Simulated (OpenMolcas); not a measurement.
## Run report: Cr⁴⁺, multiconfigurational calculation

Cr⁴⁺, among 6 point charges of −2 e at 1.63 Å, octahedron (Oh), whose field is part of the energies. Computed at this level: state-averaged SS-CASPT2, IPEA shift 0.25, imaginary shift 0.1 hartree, closed shells 3s 3p correlated, active space 2 electrons in the shell 3d, basis ANO-RCC-VDZP, DKH2 scalar Hamiltonian, spin-orbit coupling by RASSI with atomic mean-field integrals (OpenMolcas).

### The input
```
&GATEWAY
Coord
1

Cr 0.0 0.0 0.0
Basis=ANO-RCC-VDZP
Group=XYZ
NoMove
AngMom=0.0 0.0 0.0
AMFI
XField
3 Angstrom 0
1.630000 0.000000 0.000000 -2.000000
0.000000 1.630000 0.000000 -2.000000
0.000000 0.000000 1.630000 -2.000000
&SEWARD
&RASSCF
FileOrb=start.orb
Symmetry=1
Spin=3
nActEl=2 0 0
Inactive=3 6
Ras2=5 0
CIRoot=10 10 1
SDav=10
CIMx=300
Iter=120 100
PrWF=0.3
OrbListing=Nothing
MaxOrb=0
>>> COPY $Project.JobIph JOB001
&RASSCF
FileOrb=start.orb
Symmetry=1
Spin=1
nActEl=2 0 0
Inactive=3 6
Ras2=5 0
CIRoot=15 15 1
SDav=15
CIMx=300
Iter=120 100
PrWF=0.3
OrbListing=Nothing
MaxOrb=0
>>> COPY $Project.JobIph JOB002
&RASSI
NrOfJobIphs=2 10 15
1 2 3 4 5 6 7 8 9 10
1 2 3 4 5 6 7 8 9 10 11 12 13 14 15
IphNames
JOB001
JOB002
EJob
SpinOrbit
DIPRint=1.0
SOCoupling=1000.0
Subsets=2
Property=9
'ANGMOM' 1 'ANGMOM' 2 'ANGMOM' 3 'MLTPL  1' 1 'MLTPL  1' 2 'MLTPL  1' 3
'AMFI' 1 'AMFI' 2 'AMFI' 3
SOProperty=3
'ANGMOM' 1 'ANGMOM' 2 'ANGMOM' 3
>>> COPY JOB001 $Project.JobIph
&CASPT2
Multistate=10 1 2 3 4 5 6 7 8 9 10
NoMult
Frozen=2 3
IPEA=0.25
Imaginary=0.1
MaxIter=60
WThr=0.0 0.3 0.05
PrWF=0.5
NoMix
>>> COPY JOB002 $Project.JobIph
&CASPT2
Multistate=15 1 2 3 4 5 6 7 8 9 10 11 12 13 14 15
NoMult
Frozen=2 3
IPEA=0.25
Imaginary=0.1
MaxIter=60
WThr=0.0 0.3 0.05
PrWF=0.5
NoMix
```

The file start.orb holds starting orbitals from an earlier step. A driver script formed the levels outside the program, from RASSI's spin-orbit matrix and the CASPT2 energies (for multi-state variants, the effective Hamiltonian), averaged over the components of each term or state. The log and the time are those of the CASPT2 step.

Command:
```bash
OMP_NUM_THREADS=1 MOLCAS_MEM=1689 MOLCAS_PROJECT=a pymolcas a.inp > a.log  # once for each step of the input, in one work folder
```

### The program's output (extracts)
```
--- CASPT2 ---
Orbital specifications:
      -----------------------

      Symmetry species                           1   2
                                                ag  au
      Frozen orbitals                            2   3
      Inactive orbitals                          1   3
      Active orbitals                            5   0
      Secondary orbitals                         7  13
      Deleted orbitals                           0   0
      Number of basis functions                 15  19
Type of calculation                        SS-CASPT2
      Fock operator                              state-specific
      IPEA shift                                 0.25
      Real shift                                 0.00
      Imaginary shift                            0.10
      The input orbitals will be transformed to quasi-canonical
Reference energy:       -1061.6132709865
      E2 (Non-variational):      -0.2311561048
      Shift correction:          -0.0000662317
      E2 (Variational):          -0.2312223365
      Total energy:           -1061.8444933230
      Residual norm:              0.0000001840
      Reference weight:           0.96404
      Contributions to the CASPT2 correlation energy
      Active & Virtual Only:         -0.0040134932
      One Inactive Excited:          -0.0782413802
      Two Inactive Excited:          -0.1489012314
Reference energy:       -1061.6132709865
      E2 (Non-variational):      -0.2305100650
      Shift correction:          -0.0000652683
      E2 (Variational):          -0.2305753333
      Total energy:           -1061.8438463198
      Residual norm:              0.0000001490
      Reference weight:           0.96428
      Contributions to the CASPT2 correlation energy
      Active & Virtual Only:         -0.0039476466
      One Inactive Excited:          -0.0778891549
      Two Inactive Excited:          -0.1486732635
::    CASPT2 Root  1     Total energy:  -1061.84449332
::    CASPT2 Root  2     Total energy:  -1061.84384632
::    CASPT2 Root  3     Total energy:  -1061.84356848
::    CASPT2 Root  4     Total energy:  -1061.81196324
::    CASPT2 Root  5     Total energy:  -1061.81120832
::    CASPT2 Root  6     Total energy:  -1061.81233081
::    CASPT2 Root  7     Total energy:  -1061.76650070
::    CASPT2 Root  8     Total energy:  -1061.74215270
::    CASPT2 Root  9     Total energy:  -1061.74353923
::    CASPT2 Root 10     Total energy:  -1061.74356963
--- CASPT2 ---
Orbital specifications:
      -----------------------

      Symmetry species                           1   2
                                                ag  au
      Frozen orbitals                            2   3
      Inactive orbitals                          1   3
      Active orbitals                            5   0
      Secondary orbitals                         7  13
      Deleted orbitals                           0   0
      Number of basis functions                 15  19
Type of calculation                        SS-CASPT2
      Fock operator                              state-specific
      IPEA shift                                 0.25
      Real shift                                 0.00
      Imaginary shift                            0.10
      The input orbitals will be transformed to quasi-canonical
Reference energy:       -1061.5349186292
      E2 (Non-variational):      -0.2429695517
      Shift correction:          -0.0000763640
      E2 (Variational):          -0.2430459157
      Total energy:           -1061.7779645448
      Residual norm:              0.0000003017
      Reference weight:           0.96102
      Contributions to the CASPT2 correlation energy
      Active & Virtual Only:         -0.0083765979
      One Inactive Excited:          -0.0792747740
      Two Inactive Excited:          -0.1553181798
Reference energy:       -1061.5349186292
      E2 (Non-variational):      -0.2431307565
      Shift correction:          -0.0000767076
      E2 (Variational):          -0.2432074642
      Total energy:           -1061.7781260933
      Residual norm:              0.0000003843
      Reference weight:           0.96095
      Contributions to the CASPT2 correlation energy
      Active & Virtual Only:         -0.0084182964
      One Inactive Excited:          -0.0793732957
      Two Inactive Excited:          -0.1553391644
::    CASPT2 Root  1     Total energy:  -1061.77796454
::    CASPT2 Root  2     Total energy:  -1061.77812609
::    CASPT2 Root  3     Total energy:  -1061.77795386
::    CASPT2 Root  4     Total energy:  -1061.77258165
::    CASPT2 Root  5     Total energy:  -1061.77261891
::    CASPT2 Root  6     Total energy:  -1061.72219578
::    CASPT2 Root  7     Total energy:  -1061.72259179
::    CASPT2 Root  8     Total energy:  -1061.72258656
::    CASPT2 Root  9     Total energy:  -1061.71595695
::    CASPT2 Root 10     Total energy:  -1061.70518206
::    CASPT2 Root 11     Total energy:  -1061.70518607
::    CASPT2 Root 12     Total energy:  -1061.70469258
::    CASPT2 Root 13     Total energy:  -1061.68002156
::    CASPT2 Root 14     Total energy:  -1061.67992999
::    CASPT2 Root 15     Total energy:  -1061.56452981
```

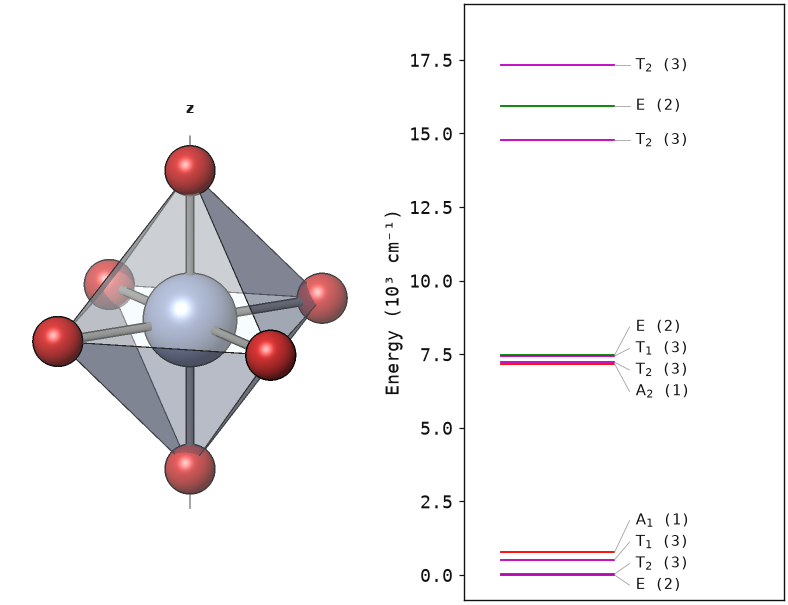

Fig. 1: Cr⁴⁺ (3d²) among 6 point charges of −2 e at 1.63 Å, arranged as: octahedron (Oh), with its levels. Labels give the representation in O, Td, D4 or D3 as the site allows (double group for half-integer spin) where it could be assigned and, in brackets, the degeneracy; spin-free states, where drawn, share the zero of the spin-orbit levels. The ground level is E, doubly degenerate, 100 % from states of spin multiplicity 3. Its principal g values are all close to zero. The next level lies at 30 cm⁻¹ (T₂).

### Summary

| quantity | value |
| --- | --- |
| outcome | converged; degenerate states are split by up to 311 cm⁻¹ |
| energy of the lowest spin-free term | −1061.84397 hartree |
| energy of the lowest spin-orbit level | −1061.84529 hartree |
| CASPT2 correlation energy | −0.2307 hartree |
| largest spread among components of a term | 311.0 cm⁻¹ |
| lowest reference weight | 0.955 |
| hardware | 1 thread of Arm Neoverse V1, 24 GiB of memory available, shared host |
| wall time | 1.8 s |

### Remarks

The components of ³T1, which symmetry makes degenerate, are split by 311 cm⁻¹ in CASPT2, and those of 4 more by over 50 cm⁻¹. This is an artefact; the levels of such states rest on averages and are uncertain by about as much. Limits: point charges lack covalency, field too small at true ligand charges.
